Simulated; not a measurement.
# ReB₂₃N₂₄: geometry relaxation (part 1 of 3)

- system: ReB₂₃N₂₄ (defect cell, 48 atoms in the cell)
- method: DFT PBE, scalar-relativistic, plane waves, PAW, spin-polarised

The structure derives from an entry of the Crystallography Open Database. Figures and captions count atoms from 1; the log counts them from 0 in places.

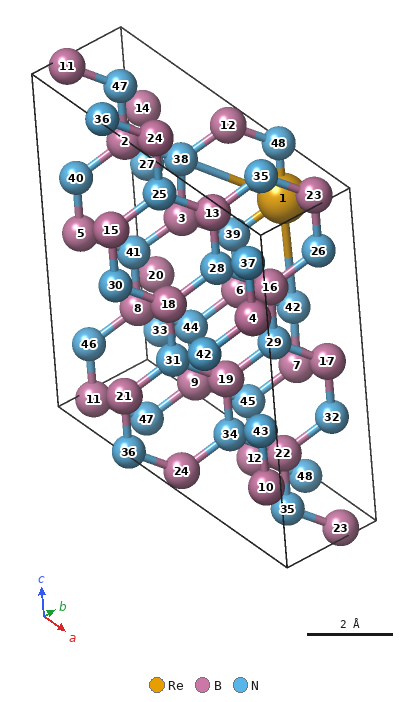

Fig. 1: The input geometry (ball-and-stick view of the cell of the calculation, seen slightly off an axis; atoms are numbered from 1 in the order of the input). An atom can appear more than once, as a periodic image.

## Input file
```yaml
crystal:
  lattice:
    - [3.74736, -2.163539, -6.6357]
    - [3.74736, -2.163539, 6.6357]
    - [-7.49472, -4.327079, 0.0]
  atoms:
    - { symbol: Re, position: [0.7041970332, 0.9577345445, 0.8319010454], spin: 0.5 }
    - { symbol: B, position: [0.208334, 0.458333, 0.833333] }
    - { symbol: B, position: [0.373256212, 0.626099117, 0.660291706] }
    - { symbol: B, position: [0.8799943847, 0.1246164519, 0.6757561111] }
    - { symbol: B, position: [0.041667, 0.291667, 0.5] }
    - { symbol: B, position: [0.5392330192, 0.7981269195, 0.4985964512] }
    - { symbol: B, position: [0.708334, 0.958333, 0.333333] }
    - { symbol: B, position: [0.208334, 0.458333, 0.333333] }
    - { symbol: B, position: [0.375, 0.625001, 0.166667] }
    - { symbol: B, position: [0.8825869863, 0.119315321, 0.1687003814] }
    - { symbol: B, position: [0.0411792975, 0.2911533851, 0.0018157009] }
    - { symbol: B, position: [0.548490502, 0.7968680263, -0.0012957251] }
    - { symbol: B, position: [0.625, 0.374999, 0.833333] }
    - { symbol: B, position: [0.125, 0.874999, 0.833333] }
    - { symbol: B, position: [0.291666, 0.041667, 0.666667] }
    - { symbol: B, position: [0.791666, 0.541667, 0.666667] }
    - { symbol: B, position: [0.958333, 0.708333, 0.5] }
    - { symbol: B, position: [0.458333, 0.208333, 0.5] }
    - { symbol: B, position: [0.625, 0.374999, 0.333333] }
    - { symbol: B, position: [0.125, 0.874999, 0.333333] }
    - { symbol: B, position: [0.291666, 0.041667, 0.166667] }
    - { symbol: B, position: [0.791666, 0.541667, 0.166667] }
    - { symbol: B, position: [0.958333, 0.708333, 0.0] }
    - { symbol: B, position: [0.458333, 0.208333, 0.0] }
    - { symbol: "N", position: [0.458334, 0.208333, 0.833333] }
    - { symbol: "N", position: [0.958334, 0.708333, 0.833333] }
    - { symbol: "N", position: [0.125, 0.875001, 0.666667] }
    - { symbol: "N", position: [0.625, 0.375001, 0.666667] }
    - { symbol: "N", position: [0.791667, 0.541667, 0.5] }
    - { symbol: "N", position: [0.291667, 0.041667, 0.5] }
    - { symbol: "N", position: [0.458334, 0.208333, 0.333333] }
    - { symbol: "N", position: [0.958334, 0.708333, 0.333333] }
    - { symbol: "N", position: [0.125, 0.875001, 0.166667] }
    - { symbol: "N", position: [0.625, 0.375001, 0.166667] }
    - { symbol: "N", position: [0.791667, 0.541667, 0.0] }
    - { symbol: "N", position: [0.291667, 0.041667, 0.0] }
    - { symbol: "N", position: [0.8784662451, 0.1236334115, 0.8400801977], spin: 0.5 }
    - { symbol: "N", position: [0.3858439436, 0.6354198604, 0.8407154263] }
    - { symbol: "N", position: [0.5320841301, 0.7950715929, 0.6631816702], spin: 0.5 }
    - { symbol: "N", position: [0.041666, 0.291667, 0.666667] }
    - { symbol: "N", position: [0.208333, 0.458333, 0.5] }
    - { symbol: "N", position: [0.7099088603, 0.9677507787, 0.5068318671] }
    - { symbol: "N", position: [0.875, 0.124999, 0.333333] }
    - { symbol: "N", position: [0.375, 0.624999, 0.333333] }
    - { symbol: "N", position: [0.541666, 0.791667, 0.166667] }
    - { symbol: "N", position: [0.0385690073, 0.29456527, 0.1645357447] }
    - { symbol: "N", position: [0.208333, 0.458333, 0.0] }
    - { symbol: "N", position: [0.7045790131, 0.9617952035, -0.0029621351], spin: 0.5 }
magnetization:
  spin_polarized: true
basis:
  ecutwfc: 420
  fft_grid_basis: typed
kpoints:
  mp_grid: { grid: [2, 2, 2] }
hamiltonian:
  xc: pbe
  pseudopotentials: { kind: paw }
scf:
  occupations: { method: gaussian, width: 0.05 }
output:
  forces: true
  stress: false
  eigenvalues: false
  bader: false
  write_density: false
  volumetric_format: npy
  populations: true
relax:
  adjacent_minimum: "off"
  max_steps: 30
  f_tol: 0.05
```

Machine: 4 threads of Intel Xeon (Granite Rapids), 32 GiB of memory available, shared host.

Launched with:
```bash
dft run input.yaml --threads 4 --pin off --max-ram 10240MiB --backend cpu --events-out ev --progress --plain --runs-dir out
```

## What the program printed
```
settings of this run that can trade accuracy for cost: output.eigenvalues: false. Do not mix this run's numbers with those of runs without the same settings; the input reference describes each key
Engine: dft, x86_64-unknown-linux-gnu
Pseudopotentials: kind: paw
Pseudopotential: Re, paw, valence charge 15, recommended cutoff 420 eV (normal), Re.paw
Pseudopotential: B, paw, valence charge 3, recommended cutoff 420 eV (normal), B.paw
Pseudopotential: N, paw, valence charge 5, recommended cutoff 420 eV (normal), N.paw
Functional definition: PBE
  parameter kappa = 0.804
  parameter beta = 0.06672455060314922
  exchange = pbe_x(kappa = kappa, mu = beta*pi^2/3)
  correlation = pbe_c(beta = beta)
Crystal: 48 atoms, lattice volume = 430.395 Å³
Basis set: ecut = 420 eV, 8413 PW (Γ), exchange–correlation on 108×108×120 points (8 copies of the dense FFT grid, shifted against one another)
Bands: 151, of which v1, the nominal top of the filled ones, is band 102 counted from 1 (101 counted from 0)
Symmetry: 1 space group operations
Space group: P1 (ITA 1), of the structure as read, at distance tolerance 7.6e-5 Å
Magnetic group: BNS 1.1 (UNI 1), of the structure as read, at distance tolerance 7.6e-5 Å
k-points: 8
Non-local potential: Re, projectors of the file, l = 0: 3, l = 1: 2, l = 2: 2, l = 3: 1
Non-local potential: B, projectors of the file, l = 0: 2, l = 1: 2, l = 2: 1
Non-local potential: N, projectors of the file, l = 0: 2, l = 1: 2, l = 2: 1
PAW form: soft (Blöchl's): semilocal exchange-correlation on the pseudo side does not see the compensation charge
PAW one-centre angular grid: Re, 590 points (default); XC on 64 Gauss nodes
PAW one-centre angular grid: B, 110 points (default); XC on 64 Gauss nodes
PAW one-centre angular grid: N, 110 points (default); XC on 64 Gauss nodes
Initial density: superposition of atomic densities (chi_scale 0.1, normalization cell, long waves kept (reshape's long-wave potential 0.21 eV rms))
Starting moments: Σ|m| = 2 μB on 4 of 48 sites
Initial wavefunctions: pseudopotential atomic-orbital guess
Functional: x = pbe(κ = 0.804, μ = 0.2195149727645171), c = pbe(β = 0.06672455060314922)
SCF iter   1: F=—  HF=-23681.618343 eV  |F-HF|=—  |Δ(HF+E_count)|=         —  Δρ=7.49e-2 (↑7.08e-2 ↓7.49e-2)  dr2=8.60e1  dr2_m=3.68e-1  M=1.312 μB ∫|m|=1.336 μB  β_m=0.30  ethr=3.10e-3  ⟨swp⟩=6.6  Hψ=11584  notcnv=0  defer=281
Mixer restart at iter 1: flushing history
preconditioner: auto → Kerker (q_TF=auto, 2.409 Å⁻¹)  [metal: Δε(μ)=0.015 eV  Ē_g=16.538 eV  σ=0.050 eV  W_gap=0.16  n_scr=94 (ndim 8)  ℏωp=25.1 eV  f_vac=0.000  D(μ)=14.79/eV (n_scr^D=102)]
spin=Collinear: Kerker preconditioning applied to the charge; magnetization (m = ρ↑ − ρ↓) channel mixes plain (no charge-response kernel on spin).
SCF iter   2: F=—  HF=-23687.261213 eV  |F-HF|=—  |Δ(HF+E_count)|=    5.64e0  Δρ=5.02e-2 (↑4.63e-2 ↓5.02e-2)  dr2=4.05e1  dr2_m=1.98e-1  M=1.522 μB ∫|m|=1.553 μB  β_m=0.56  ethr=3.10e-3  ⟨swp⟩=2.9  Hψ=4414  notcnv=0  defer=664
SCF iter   3: F=—  HF=-23701.173886 eV  |F-HF|=—  |Δ(HF+E_count)|=    1.39e1  Δρ=1.46e-2 (↑1.42e-2 ↓1.46e-2)  dr2=6.38e0  dr2_m=2.49e-2  M=1.958 μB ∫|m|=2.046 μB  β_m=0.76  ethr=3.10e-3  ⟨swp⟩=3.0  Hψ=4253  notcnv=0  defer=664
SCF iter   4: F=—  HF=-23700.096943 eV  |F-HF|=—  |Δ(HF+E_count)|=    1.08e0  Δρ=4.68e-3 (↑4.68e-3 ↓4.63e-3)  dr2=8.56e-1  dr2_m=2.26e-3  M=2.000 μB ∫|m|=2.196 μB  β_m=0.88  ethr=3.10e-3  ⟨swp⟩=2.5  Hψ=3986  notcnv=0  defer=654
SCF iter   5: F=—  HF=-23700.334848 eV  |F-HF|=—  |Δ(HF+E_count)|=   2.38e-1  Δρ=1.83e-3 (↑1.83e-3 ↓1.50e-3)  dr2=8.30e-2  dr2_m=9.81e-4  M=2.000 μB ∫|m|=2.250 μB  β_m=0.94  ethr=4.20e-4  ⟨swp⟩=3.4  Hψ=4411  notcnv=0  defer=671
preconditioner: auto → Resta (q_TF=auto, 2.409 Å⁻¹)  ε∞=3.5  [insulator: Δε(μ)=0.296 eV  Ē_g=15.799 eV  σ=0.050 eV  W_gap=1.00  n_scr=94 (ndim 8)  ℏωp=25.1 eV  f_vac=0.003  D(μ)=0.00/eV (n_scr^D=0)  ε∞_Penn≈3.5]
spin=Collinear: Resta preconditioning applied to the charge; magnetization (m = ρ↑ − ρ↓) channel mixes plain (no charge-response kernel on spin).
SCF iter   6: F=—  HF=-23700.356582 eV  |F-HF|=—  |Δ(HF+E_count)|=         —  Δρ=4.96e-4 (↑4.93e-4 ↓4.96e-4)  dr2=7.39e-3  dr2_m=5.20e-5  M=2.000 μB ∫|m|=2.271 μB  β_m=0.94  ethr=4.07e-5  ⟨swp⟩=2.0  Hψ=3958  notcnv=0  defer=671
Mixer restart at iter 6: flushing history
SCF iter   7: F=—  HF=-23700.358789 eV  |F-HF|=—  |Δ(HF+E_count)|=   2.21e-3  Δρ=3.23e-4 (↑3.23e-4 ↓3.07e-4)  dr2=1.98e-3  dr2_m=5.66e-6  M=2.000 μB ∫|m|=2.272 μB  β_m=0.93  ethr=3.62e-6  ⟨swp⟩=2.0  Hψ=3997  notcnv=0  defer=671
SCF iter   8: F=—  HF=-23700.358933 eV  |F-HF|=—  |Δ(HF+E_count)|=   1.44e-4  Δρ=1.90e-4 (↑1.90e-4 ↓1.89e-4)  dr2=7.02e-4  dr2_m=6.97e-7  M=2.000 μB ∫|m|=2.272 μB  β_m=0.87  ethr=9.70e-7  ⟨swp⟩=2.0  Hψ=3961  notcnv=0  defer=671
SCF iter   9: F=—  HF=-23700.358926 eV  |F-HF|=—  |Δ(HF+E_count)|=   6.51e-6  Δρ=4.36e-5 (↑4.36e-5 ↓4.15e-5)  dr2=3.24e-5  dr2_m=9.41e-8  M=2.000 μB ∫|m|=2.273 μB  β_m=0.80  ethr=3.44e-7  ⟨swp⟩=2.0  Hψ=3913  notcnv=0  defer=671
SCF iter  10: F=-23700.358928 eV  HF=-23700.358928 eV  |F-HF|=9.07e-8  |Δ(HF+E_count)|=   1.94e-6  Δρ=1.02e-5 (↑1.02e-5 ↓8.66e-6)  dr2=1.62e-6  dr2_m=3.12e-8  M=2.000 μB ∫|m|=2.273 μB  ethr=1.59e-8  ⟨swp⟩=2.0  Hψ=6696  notcnv=0
SCF 1 converged in 10 iterations: F = -23700.358928 eV  dr2 = 1.62e-6
  greatest PAW one-centre occupation: 1.006 electrons in one spin orbital (limit 2), on the Re atom at site 0 (counted from 0), in its partial waves of l = 1
relax step   1: F+E_penalty+E_count = -23700.35892830 eV  Δ(F+E_penalty+E_count) = +0.000e0 eV  max|allowed force component| = 3.662e1 eV/Å  Δτ_max = 0.0000 Å  (10 SCF iters, dr2 threshold 6.25e-5 eV, accepted)
Initial density: handed on by an earlier stage of this run
Starting moments: Σ|m| = 2 μB on 4 of 48 sites; this step starts from the density that it was given
Initial wavefunctions: those handed on with the density
iter 1 solved again at ethr=7.37e-4 eV; its pass at ethr=3.10e-3 eV (dr2=1.50e0 eV) is discarded
SCF iter   1: F=—  HF=-23712.799012 eV  |F-HF|=—  |Δ(HF+E_count)|=         —  Δρ=1.43e-2 (↑1.26e-2 ↓1.43e-2)  dr2=1.51e0  dr2_m=1.48e-1  M=2.000 μB ∫|m|=2.255 μB  β_m=0.30  ethr=7.37e-4  ⟨swp⟩=1.0  Hψ=11357  notcnv=0  defer=640
preconditioner: auto → Resta (q_TF=auto, 2.409 Å⁻¹)  ε∞=3.6  [insulator: Δε(μ)=0.539 eV  Ē_g=15.658 eV  σ=0.050 eV  W_gap=1.00  n_scr=94 (ndim 8)  ℏωp=25.1 eV  f_vac=0.015  D(μ)=0.00/eV (n_scr^D=0)  ε∞_Penn≈3.6]
spin=Collinear: Resta preconditioning applied to the charge; magnetization (m = ρ↑ − ρ↓) channel mixes plain (no charge-response kernel on spin).
SCF iter   2: F=—  HF=-23713.780659 eV  |F-HF|=—  |Δ(HF+E_count)|=   9.82e-1  Δρ=1.02e-2 (↑8.21e-3 ↓1.02e-2)  dr2=7.13e-1  dr2_m=6.95e-2  M=2.000 μB ∫|m|=2.234 μB  β_m=0.61  ethr=7.37e-4  ⟨swp⟩=1.5  Hψ=2432  notcnv=0  defer=655
SCF iter   3: F=—  HF=-23715.226672 eV  |F-HF|=—  |Δ(HF+E_count)|=    1.45e0  Δρ=1.49e-3 (↑1.38e-3 ↓1.49e-3)  dr2=3.05e-2  dr2_m=1.39e-3  M=2.000 μB ∫|m|=2.192 μB  β_m=0.69  ethr=3.50e-4  ⟨swp⟩=2.8  Hψ=4348  notcnv=0  defer=682
SCF iter   4: F=—  HF=-23715.254405 eV  |F-HF|=—  |Δ(HF+E_count)|=   2.77e-2  Δρ=5.83e-4 (↑5.83e-4 ↓5.54e-4)  dr2=4.26e-3  dr2_m=1.52e-4  M=2.000 μB ∫|m|=2.188 μB  β_m=0.68  ethr=1.50e-5  ⟨swp⟩=2.0  Hψ=4175  notcnv=0  defer=690
SCF iter   5: F=—  HF=-23715.254043 eV  |F-HF|=—  |Δ(HF+E_count)|=   3.62e-4  Δρ=1.76e-4 (↑1.64e-4 ↓1.76e-4)  dr2=3.35e-4  dr2_m=3.04e-5  M=2.000 μB ∫|m|=2.187 μB  β_m=0.80  ethr=2.09e-6  ⟨swp⟩=2.0  Hψ=3876  notcnv=0  defer=690
SCF iter   6: F=—  HF=-23715.254155 eV  |F-HF|=—  |Δ(HF+E_count)|=   1.12e-4  Δρ=6.71e-5 (↑6.71e-5 ↓4.46e-5)  dr2=8.13e-5  dr2_m=1.34e-6  M=2.000 μB ∫|m|=2.185 μB  β_m=0.86  ethr=1.64e-7  ⟨swp⟩=2.0  Hψ=4048  notcnv=0  defer=690
SCF iter   7: F=-23715.254149 eV  HF=-23715.254151 eV  |F-HF|=2.32e-6  |Δ(HF+E_count)|=   4.44e-6  Δρ=1.84e-5 (↑1.62e-5 ↓1.84e-5)  dr2=7.52e-6  dr2_m=5.10e-8  M=2.000 μB ∫|m|=2.185 μB  ethr=3.99e-8  ⟨swp⟩=3.0  Hψ=5672  notcnv=0
SCF 2 converged in 7 iterations: F = -23715.254149 eV  dr2 = 7.52e-6
  greatest PAW one-centre occupation: 1.001 electrons in one spin orbital (limit 2), on the Re atom at site 0 (counted from 0), in its partial waves of l = 1
relax step   2: F+E_penalty+E_count = -23715.25414865 eV  Δ(F+E_penalty+E_count) = -1.490e1 eV  max|allowed force component| = 1.031e1 eV/Å  Δτ_max = 0.1977 Å  (7 SCF iters, dr2 threshold 1.00e-4 eV, accepted)
[... from here on the SCF iterations and repeated set-up lines of each step are left out, up to the last step ...]
SCF 3 converged in 7 iterations: F = -23717.780240 eV  dr2 = 4.00e-6
relax step   3: F+E_penalty+E_count = -23717.78024012 eV  Δ(F+E_penalty+E_count) = -2.526e0 eV  max|allowed force component| = 2.655e0 eV/Å  Δτ_max = 0.1739 Å  (7 SCF iters, dr2 threshold 1.00e-4 eV, accepted)
SCF 4 converged in 7 iterations: F = -23718.246361 eV  dr2 = 7.59e-5
relax step   4: F+E_penalty+E_count = -23718.24636108 eV  Δ(F+E_penalty+E_count) = -4.661e-1 eV  max|allowed force component| = 7.008e-1 eV/Å  Δτ_max = 0.2000 Å  (7 SCF iters, dr2 threshold 1.00e-4 eV, accepted)
SCF 5 converged in 7 iterations: F = -23718.522164 eV  dr2 = 2.10e-5
relax step   5: F+E_penalty+E_count = -23718.52216390 eV  Δ(F+E_penalty+E_count) = -2.758e-1 eV  max|allowed force component| = 8.732e-1 eV/Å  Δτ_max = 0.2000 Å  (7 SCF iters, dr2 threshold 3.26e-5 eV, accepted)
SCF 6 converged in 6 iterations: F = -23718.769678 eV  dr2 = 3.40e-5
relax step   6: F+E_penalty+E_count = -23718.76967800 eV  Δ(F+E_penalty+E_count) = -2.475e-1 eV  max|allowed force component| = 1.020e0 eV/Å  Δτ_max = 0.1931 Å  (6 SCF iters, dr2 threshold 5.31e-5 eV, accepted)
SCF 7 converged in 7 iterations: F = -23718.855469 eV  dr2 = 1.15e-6
relax step   7: F+E_penalty+E_count = -23718.85546914 eV  Δ(F+E_penalty+E_count) = -8.579e-2 eV  max|allowed force component| = 1.826e-1 eV/Å  Δτ_max = 0.2000 Å  (7 SCF iters, dr2 threshold 1.00e-4 eV, accepted)
SCF 8 converged in 9 iterations: F = -23718.836333 eV  dr2 = 2.71e-8
relax step   8: F+E_penalty+E_count = -23718.83633289 eV  Δ(F+E_penalty+E_count) = +1.914e-2 eV  max|allowed force component| = 3.539e-1 eV/Å  Δτ_max = 0.1783 Å  (9 SCF iters, rejected (line search))
SCF 9 converged in 8 iterations: F = -23718.873227 eV  dr2 = 6.19e-8
relax step   9: F+E_penalty+E_count = -23718.87322721 eV  Δ(F+E_penalty+E_count) = -1.776e-2 eV  max|allowed force component| = 1.041e-1 eV/Å  Δτ_max = 0.0892 Å  (8 SCF iters, accepted)
SCF 10 converged in 9 iterations: F = -23718.891994 eV  dr2 = 1.18e-8
relax step  10: F+E_penalty+E_count = -23718.89199424 eV  Δ(F+E_penalty+E_count) = -1.877e-2 eV  max|allowed force component| = 1.999e-1 eV/Å  Δτ_max = 0.0953 Å  (9 SCF iters, accepted)
SCF 11 converged in 6 iterations: F = -23718.941472 eV  dr2 = 5.87e-6
```

Time and hardware: the run behind this (48 atoms in its input) needed 3.9 min of wall time on 4 threads of Intel Xeon 6975P-C (Granite Rapids). The machine was shared, so the time is rough. The program was a development build.
